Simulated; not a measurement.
## Geometry relaxation, with input and output: NiSi₂ (part 1 of 2)

System: NiSi₂ (Fm-3m, 3 atoms in the cell).
Method: DFT LDA, scalar-relativistic, plane waves, PAW, PAW set soft_1, no spin polarisation.

The structure derives from an entry of the Crystallography Open Database. Figures and captions count atoms from 1; the log counts them from 0 in places.

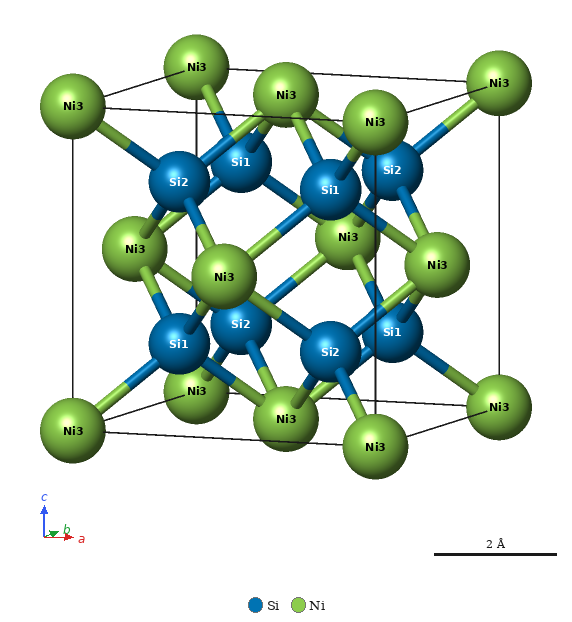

The starting structure (ball-and-stick view of the cell 4 times as large as that of the calculation, set on its symmetry axes, seen slightly off an axis; atoms are numbered from 1 in the order of the input).

**The input**
```yaml
crystal:
  lattice:
    - [0.0, 2.6975, 2.6975]
    - [2.6975, 0.0, 2.6975]
    - [2.6975, 2.6975, 0.0]
  atoms:
    - { symbol: Si, position: [0.25, 0.25, 0.25] }
    - { symbol: Si, position: [0.75, 0.75, 0.75] }
    - { symbol: Ni, position: [0.0, 0.0, 0.0] }
basis:
  ecutwfc: 520.0
kpoints:
  mp_grid: { grid: [14, 14, 14] }
hamiltonian:
  xc: lda
  pseudopotentials: { kind: paw, paw: { folder: soft_1 } }
scf:
  occupations: { method: gaussian, width: 0.1 }
output:
  forces: true
  stress: true
  eigenvalues: true
  write_density: true
  write_potential: true
  elf: true
  volumetric_format: npy
relax:
  adjacent_minimum: "off"
  f_tol: 0.005
  max_steps: 80
  cell: { stress_tol: 0.05 }
```

Run on 2 threads of Arm Neoverse N1, 98 GiB of memory available, shared host.

Run as:
```bash
dft run input.yaml --threads 2 --pin off --max-ram 4096MiB --backend cpu --events-out ev --progress --plain --runs-dir out
```

**Output**
```
Warning: [file] the record states the generating functional pbe (its physics header spells it `PBE`), which answers neither for hamiltonian.xc's functional nor for the lda family's — results may be inconsistent (PPs are generated against a specific XC)
Warning: [file] the record states the generating functional pbe (its physics header spells it `PBE`), which answers neither for hamiltonian.xc's functional nor for the lda family's — results may be inconsistent (PPs are generated against a specific XC)
Engine: dft, aarch64-unknown-linux-gnu
Pseudopotentials: kind: paw
Pseudopotential: Si, paw, valence charge 4, recommended cutoff 420 eV (normal), [file]
Pseudopotential: Ni, paw, valence charge 18, recommended cutoff 420 eV (normal), [file]
Functional definition: SPW92
  exchange = slater_x
  correlation = pw_c
Crystal: 3 atoms, lattice volume = 39.257 Å³
Basis set: ecut = 520 eV, 1067 PW (Γ)
Bands: 17, of which v1, the nominal top of the filled ones, is band 13 counted from 1 (12 counted from 0)
Symmetry: 48 space group operations
Space group: Fm-3m (ITA 225), of the structure as read, at distance tolerance 3.4e-5 Å
k-points: 104 of 2744
Non-local potential: Si, projectors of the file, l = 0: 2, l = 1: 2, l = 2: 1
Non-local potential: Ni, projectors of the file, l = 0: 3, l = 1: 2, l = 2: 3, l = 3: 1
PAW form: soft (Blöchl's): semilocal exchange-correlation on the pseudo side does not see the compensation charge
PAW frozen core: Si, regenerated for the run's functional, and the local potential with it (the file was generated under x = pbe(κ = 0.804, μ = 0.2195149727645171), c = pbe(β = 0.06672455060314922))
PAW frozen core: Ni, regenerated for the run's functional, and the local potential with it (the file was generated under x = pbe(κ = 0.804, μ = 0.2195149727645171), c = pbe(β = 0.06672455060314922))
PAW one-centre angular grid: Si, 110 points (default); XC on 64 Gauss nodes
PAW one-centre angular grid: Ni, 590 points (default); XC on 64 Gauss nodes
Initial density: superposition of atomic densities (chi_scale 0.1, normalization cell, long waves kept (reshape's long-wave potential 0.00 eV rms))
Initial wavefunctions: pseudopotential atomic-orbital guess
Functional: x = slater, c = lda
SCF iter   1: F=—  HF=-6993.035719 eV  |F-HF|=—  |Δ(HF+E_count)|=         —  Δρ=8.70e-2  dr2=4.05e0  ethr=3.10e-3  ⟨swp⟩=5.4  Hψ=9238  notcnv=0
preconditioner: auto → Kerker (q_TF=auto, 2.547 Å⁻¹)  [metal: Δε(μ)=0.066 eV  Ē_g=8.911 eV  σ=0.100 eV  W_gap=0.36  n_scr=14 (ndim 8)  ℏωp=25.1 eV  f_vac=0.000  D(μ)=0.61/eV (n_scr^D=0)]
SCF iter   2: F=—  HF=-6992.459673 eV  |F-HF|=—  |Δ(HF+E_count)|=   5.76e-1  Δρ=3.92e-2  dr2=1.12e0  ethr=3.10e-3  ⟨swp⟩=2.8  Hψ=3582  notcnv=0  defer=11
SCF iter   3: F=—  HF=-6992.129082 eV  |F-HF|=—  |Δ(HF+E_count)|=   3.31e-1  Δρ=2.49e-2  dr2=2.62e-1  ethr=3.10e-3  ⟨swp⟩=2.5  Hψ=3206  notcnv=0  defer=11
SCF iter   4: F=—  HF=-6992.086824 eV  |F-HF|=—  |Δ(HF+E_count)|=   4.23e-2  Δρ=1.10e-2  dr2=3.48e-2  ethr=1.01e-3  ⟨swp⟩=2.1  Hψ=2974  notcnv=0  defer=11
SCF iter   5: F=—  HF=-6992.085899 eV  |F-HF|=—  |Δ(HF+E_count)|=   9.24e-4  Δρ=7.92e-3  dr2=1.96e-2  ethr=1.34e-4  ⟨swp⟩=2.1  Hψ=2541  notcnv=0  defer=9
SCF iter   6: F=—  HF=-6992.084917 eV  |F-HF|=—  |Δ(HF+E_count)|=   9.82e-4  Δρ=4.14e-3  dr2=5.69e-3  ethr=7.55e-5  ⟨swp⟩=1.0  Hψ=1769  notcnv=0  defer=9
SCF iter   7: F=—  HF=-6992.084222 eV  |F-HF|=—  |Δ(HF+E_count)|=   6.95e-4  Δρ=9.48e-4  dr2=2.90e-4  ethr=2.19e-5  ⟨swp⟩=1.0  Hψ=1763  notcnv=0  defer=9
SCF iter   8: F=—  HF=-6992.084197 eV  |F-HF|=—  |Δ(HF+E_count)|=   2.51e-5  Δρ=8.58e-5  dr2=2.71e-6  ethr=1.11e-6  ⟨swp⟩=1.3  Hψ=1869  notcnv=0  defer=9
SCF iter   9: F=—  HF=-6992.084220 eV  |F-HF|=—  |Δ(HF+E_count)|=   2.30e-5  Δρ=7.47e-6  dr2=1.60e-8  ethr=3.85e-10  ⟨swp⟩=7.9  Hψ=13129  notcnv=0
SCF iter  10: F=-6992.084220 eV  HF=-6992.084220 eV  |F-HF|=9.09e-13  |Δ(HF+E_count)|=   1.69e-9  Δρ=1.23e-6  dr2=4.02e-10  ethr=6.16e-11  ⟨swp⟩=5.2  Hψ=9974  notcnv=0
SCF 1 converged in 10 iterations: F = -6992.084220 eV  dr2 = 4.02e-10
  greatest PAW one-centre occupation: 1.001 electrons in one spin orbital (limit 2), on the Ni atom at site 2 (counted from 0), in its partial waves of l = 1
relax step   1: F+E_penalty+E_count = -6992.08422032 eV  Δ(F+E_penalty+E_count) = +0.000e0 eV  max|allowed force component| = 3.701e-17 eV/Å  Δτ_max = 0.0000 Å  P = -3.865 GPa  Ω = 39.257 Å³  (10 SCF iters, dr2 threshold 1.00e-7 eV, accepted)
Crystal: 3 atoms, lattice volume = 38.737 Å³
Basis set: ecut = 520 eV, 1037 PW (Γ)
Initial density: handed on by an earlier stage of this run
Initial wavefunctions: those handed on with the density
iter 1 solved again at ethr=7.52e-6 eV; its pass at ethr=3.10e-3 eV (dr2=1.96e-3 eV) is discarded
SCF iter   1: F=—  HF=-6992.093896 eV  |F-HF|=—  |Δ(HF+E_count)|=         —  Δρ=2.71e-3  dr2=1.74e-3  ethr=7.52e-6  ⟨swp⟩=2.3  Hψ=9906  notcnv=0
preconditioner: auto → Kerker (q_TF=auto, 2.553 Å⁻¹)  [metal: Δε(μ)=0.066 eV  Ē_g=8.368 eV  σ=0.100 eV  W_gap=0.34  n_scr=14 (ndim 8)  ℏωp=25.3 eV  f_vac=0.000  D(μ)=0.89/eV (n_scr^D=8)]
SCF iter   2: F=—  HF=-6992.093651 eV  |F-HF|=—  |Δ(HF+E_count)|=   2.45e-4  Δρ=7.15e-4  dr2=1.99e-4  ethr=6.69e-6  ⟨swp⟩=1.5  Hψ=2004  notcnv=0
SCF iter   3: F=—  HF=-6992.093585 eV  |F-HF|=—  |Δ(HF+E_count)|=   6.54e-5  Δρ=3.26e-4  dr2=5.99e-5  ethr=7.65e-7  ⟨swp⟩=1.1  Hψ=1856  notcnv=0
SCF iter   4: F=—  HF=-6992.093572 eV  |F-HF|=—  |Δ(HF+E_count)|=   1.32e-5  Δρ=2.42e-4  dr2=2.23e-5  ethr=2.31e-7  ⟨swp⟩=2.8  Hψ=3109  notcnv=0
SCF iter   5: F=—  HF=-6992.093570 eV  |F-HF|=—  |Δ(HF+E_count)|=   2.47e-6  Δρ=5.15e-5  dr2=6.76e-7  ethr=8.57e-8  ⟨swp⟩=2.0  Hψ=2299  notcnv=0
SCF iter   6: F=-6992.093570 eV  HF=-6992.093570 eV  |F-HF|=6.61e-9  |Δ(HF+E_count)|=   5.18e-8  Δρ=1.08e-5  dr2=5.00e-8  ethr=1.15e-9  ⟨swp⟩=8.6  Hψ=11220  notcnv=0
SCF 2 converged in 6 iterations: F = -6992.093570 eV  dr2 = 5.00e-8
relax step   2: F+E_penalty+E_count = -6992.09356974 eV  Δ(F+E_penalty+E_count) = -9.349e-3 eV  max|allowed force component| = 5.243e-17 eV/Å  Δτ_max = 0.0000 Å  P = -1.820 GPa  Ω = 38.737 Å³  energy of the carried Pulay correction = +7.961e-5 eV  (6 SCF iters, dr2 threshold 3.00e-7 eV, accepted)
Crystal: 3 atoms, lattice volume = 38.285 Å³
Basis set: ecut = 520 eV, 965 PW (Γ)
iter 1 solved again at ethr=6.55e-6 eV; its pass at ethr=3.10e-3 eV (dr2=1.70e-3 eV) is discarded
SCF iter   1: F=—  HF=-6992.096382 eV  |F-HF|=—  |Δ(HF+E_count)|=         —  Δρ=2.47e-3  dr2=1.43e-3  ethr=6.55e-6  ⟨swp⟩=2.7  Hψ=10253  notcnv=0
preconditioner: auto → Kerker (q_TF=auto, 2.558 Å⁻¹)  [metal: Δε(μ)=0.069 eV  Ē_g=8.456 eV  σ=0.100 eV  W_gap=0.36  n_scr=14 (ndim 8)  ℏωp=25.5 eV  f_vac=0.000  D(μ)=0.90/eV (n_scr^D=8)]
SCF iter   2: F=—  HF=-6992.096179 eV  |F-HF|=—  |Δ(HF+E_count)|=   2.03e-4  Δρ=6.46e-4  dr2=1.58e-4  ethr=5.51e-6  ⟨swp⟩=1.5  Hψ=2015  notcnv=0
SCF iter   3: F=—  HF=-6992.096134 eV  |F-HF|=—  |Δ(HF+E_count)|=   4.57e-5  Δρ=2.92e-4  dr2=4.73e-5  ethr=6.09e-7  ⟨swp⟩=1.3  Hψ=1991  notcnv=0
SCF iter   4: F=—  HF=-6992.096124 eV  |F-HF|=—  |Δ(HF+E_count)|=   9.94e-6  Δρ=2.11e-4  dr2=1.70e-5  ethr=1.82e-7  ⟨swp⟩=2.6  Hψ=3047  notcnv=0
SCF iter   5: F=—  HF=-6992.096122 eV  |F-HF|=—  |Δ(HF+E_count)|=   1.94e-6  Δρ=4.81e-5  dr2=5.61e-7  ethr=6.55e-8  ⟨swp⟩=2.0  Hψ=2368  notcnv=0
SCF iter   6: F=-6992.096122 eV  HF=-6992.096122 eV  |F-HF|=5.22e-9  |Δ(HF+E_count)|=   5.18e-8  Δρ=8.91e-6  dr2=3.47e-8  ethr=1.15e-9  ⟨swp⟩=8.2  Hψ=10638  notcnv=0
SCF 3 converged in 6 iterations: F = -6992.096122 eV  dr2 = 3.47e-8
relax step   3: F+E_penalty+E_count = -6992.09612171 eV  Δ(F+E_penalty+E_count) = -2.552e-3 eV  max|allowed force component| = 7.170e-17 eV/Å  Δτ_max = 0.0000 Å  P = +0.080 GPa  Ω = 38.285 Å³  energy of the carried Pulay correction = +1.502e-4 eV  (6 SCF iters, dr2 threshold 3.00e-7 eV, accepted)
Crystal: 3 atoms, lattice volume = 38.303 Å³
iter 1 solved again at ethr=1.10e-8 eV; its pass at ethr=3.10e-3 eV (dr2=2.85e-6 eV) is discarded
SCF iter   1: F=—  HF=-6992.096124 eV  |F-HF|=—  |Δ(HF+E_count)|=         —  Δρ=1.07e-4  dr2=2.57e-6  ethr=1.10e-8  ⟨swp⟩=2.2  Hψ=9445  notcnv=0
preconditioner: auto → Kerker (q_TF=auto, 2.558 Å⁻¹)  [metal: Δε(μ)=0.058 eV  Ē_g=8.454 eV  σ=0.100 eV  W_gap=0.30  n_scr=14 (ndim 8)  ℏωp=25.5 eV  f_vac=0.000  D(μ)=0.89/eV (n_scr^D=8)]
SCF iter   2: F=—  HF=-6992.096124 eV  |F-HF|=—  |Δ(HF+E_count)|=   3.68e-7  Δρ=2.97e-5  dr2=2.63e-7  ethr=9.87e-9  ⟨swp⟩=1.2  Hψ=1841  notcnv=0
SCF iter   3: F=—  HF=-6992.096123 eV  |F-HF|=—  |Δ(HF+E_count)|=   8.17e-8  Δρ=1.13e-5  dr2=5.45e-8  ethr=1.01e-9  ⟨swp⟩=1.9  Hψ=2414  notcnv=0
SCF iter   4: F=—  HF=-6992.096123 eV  |F-HF|=—  |Δ(HF+E_count)|=   1.24e-8  Δρ=7.94e-6  dr2=2.44e-8  ethr=2.10e-10  ⟨swp⟩=2.7  Hψ=3085  notcnv=0
iter 5 did not close the SCF: its close was put off for the readings that it lacked (scf_convergence_deferred on its scf_iter line)
SCF iter   5: F=-6992.096123 eV  HF=-6992.096123 eV  |F-HF|=8.37e-11  |Δ(HF+E_count)|=   3.71e-9  Δρ=1.41e-6  dr2=5.55e-10  ethr=9.40e-11  ⟨swp⟩=1.2  Hψ=1849  notcnv=0
SCF iter   6: F=-6992.096123 eV  HF=-6992.096123 eV  |F-HF|=1.36e-11  |Δ(HF+E_count)|=  1.06e-10  Δρ=3.84e-7  dr2=7.88e-11  ethr=2.14e-12  ⟨swp⟩=4.5  Hψ=9160  notcnv=0
SCF 4 converged in 6 iterations: F = -6992.096123 eV  dr2 = 7.88e-11
relax step   4: F+E_penalty+E_count = -6992.09612346 eV  Δ(F+E_penalty+E_count) = -1.748e-6 eV  max|allowed force component| = 1.226e-16 eV/Å  Δτ_max = 0.0000 Å  P = +0.001 GPa  Ω = 38.303 Å³  energy of the carried Pulay correction = +1.473e-4 eV  (6 SCF iters, dr2 threshold 1.62e-8 eV, accepted)
Initial wavefunctions: pseudopotential atomic-orbital guess (no wavefunctions were taken with the density)
iter 1 solved again at ethr=6.38e-7 eV; its pass at ethr=3.10e-3 eV (dr2=1.66e-4 eV) is discarded
SCF iter   1: F=—  HF=-6992.095985 eV  |F-HF|=—  |Δ(HF+E_count)|=         —  Δρ=1.52e-5  dr2=7.34e-9  ethr=6.38e-7  ⟨swp⟩=2.9  Hψ=14014  notcnv=0
eigensolver tolerance schedule: the retry pair's looser diagonalisation over-reported the residual by 22614.71 of it (diagonalisation noise at an unbounded share of the residual, at the tolerance the schedule requests for it); recorded, not acted on — ethr = c·dr2/N_el stays at c = 1.0e-1
preconditioner: auto → Kerker (q_TF=auto, 2.558 Å⁻¹)  [metal: Δε(μ)=0.058 eV  Ē_g=8.454 eV  σ=0.100 eV  W_gap=0.31  n_scr=14 (ndim 8)  ℏωp=25.5 eV  f_vac=0.000  D(μ)=0.89/eV (n_scr^D=8)]
SCF iter   2: F=—  HF=-6992.095976 eV  |F-HF|=—  |Δ(HF+E_count)|=   9.09e-6  Δρ=8.63e-6  dr2=2.89e-9  ethr=2.82e-11  ⟨swp⟩=3.0  Hψ=3972  notcnv=0
SCF iter   3: F=—  HF=-6992.095976 eV  |F-HF|=—  |Δ(HF+E_count)|=   5.41e-9  Δρ=2.30e-6  dr2=1.61e-10  ethr=1.11e-11  ⟨swp⟩=1.0  Hψ=1768  notcnv=0
iter 4 did not close the SCF: its close was put off for the readings that it lacked (scf_convergence_deferred on its scf_iter line)
SCF iter   4: F=-6992.095976 eV  HF=-6992.095976 eV  |F-HF|=4.55e-12  |Δ(HF+E_count)|=  5.03e-10  Δρ=3.03e-7  dr2=2.44e-11  ethr=1.00e-12  ⟨swp⟩=2.1  Hψ=2695  notcnv=0
iter 5 did not close the SCF: its close was put off for the readings that it lacked (scf_convergence_deferred on its scf_iter line)
SCF iter   5: F=-6992.095976 eV  HF=-6992.095976 eV  |F-HF|=9.09e-12  |Δ(HF+E_count)|=  3.64e-12  Δρ=1.36e-7  dr2=5.48e-12  ethr=1.00e-12  ⟨swp⟩=1.0  Hψ=1768  notcnv=0
iter 6 did not close the SCF: its close was put off for the readings that it lacked (scf_convergence_deferred on its scf_iter line)
SCF iter   6: F=-6992.095976 eV  HF=-6992.095976 eV  |F-HF|=2.73e-12  |Δ(HF+E_count)|=  2.73e-12  Δρ=1.75e-8  dr2=1.69e-13  ethr=1.00e-12  ⟨swp⟩=1.0  Hψ=1768  notcnv=0
iter 7 did not close the SCF: its close was put off for the readings that it lacked (scf_convergence_deferred on its scf_iter line)
SCF iter   7: F=-6992.095976 eV  HF=-6992.095976 eV  |F-HF|=2.73e-12  |Δ(HF+E_count)|=    0.00e0  Δρ=2.54e-8  dr2=1.70e-13  ethr=1.00e-12  ⟨swp⟩=1.0  Hψ=1768  notcnv=0
SCF iter   8: F=-6992.095976 eV  HF=-6992.095976 eV  |F-HF|=2.73e-12  |Δ(HF+E_count)|=  9.09e-13  Δρ=8.01e-9  dr2=1.82e-14  ethr=1.00e-12  ⟨swp⟩=2.9  Hψ=5660  notcnv=0
SCF 5 converged in 8 iterations: F = -6992.095976 eV  dr2 = 1.82e-14
relax step   5: F+E_penalty+E_count = -6992.09597586 eV  Δ(F+E_penalty+E_count) = +1.476e-4 eV  max|allowed force component| = 9.021e-17 eV/Å  Δτ_max = 0.0000 Å  P = +0.002 GPa  Ω = 38.303 Å³  stress off target by 1.80e-3 GPa  SCF on the basis re-selected at this cell (its energy is not comparable with the rows above)  (8 SCF iters)
```

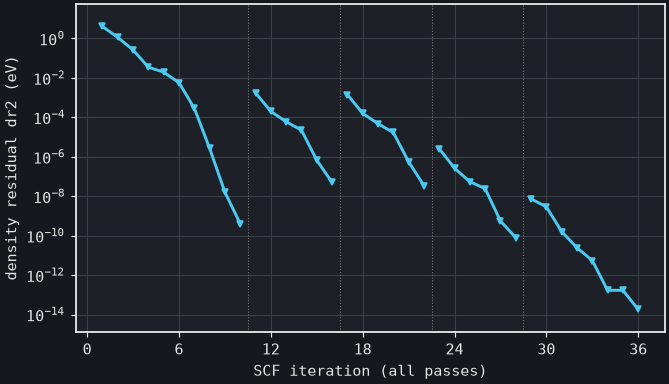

Convergence of the self-consistent field: density residual dr2 against the SCF iteration. The dotted lines part the SCF passes of the relaxation: geometry steps, rejected trials and re-solves on a re-selected basis. The 5 passes take 6 to 10 iterations each, 36 in all.

Cost: the LDA cell relaxation behind this (3 atoms in its input) took 27 s of wall time on 2 threads of Arm Neoverse N1. The machine was shared, and the program was a development build.
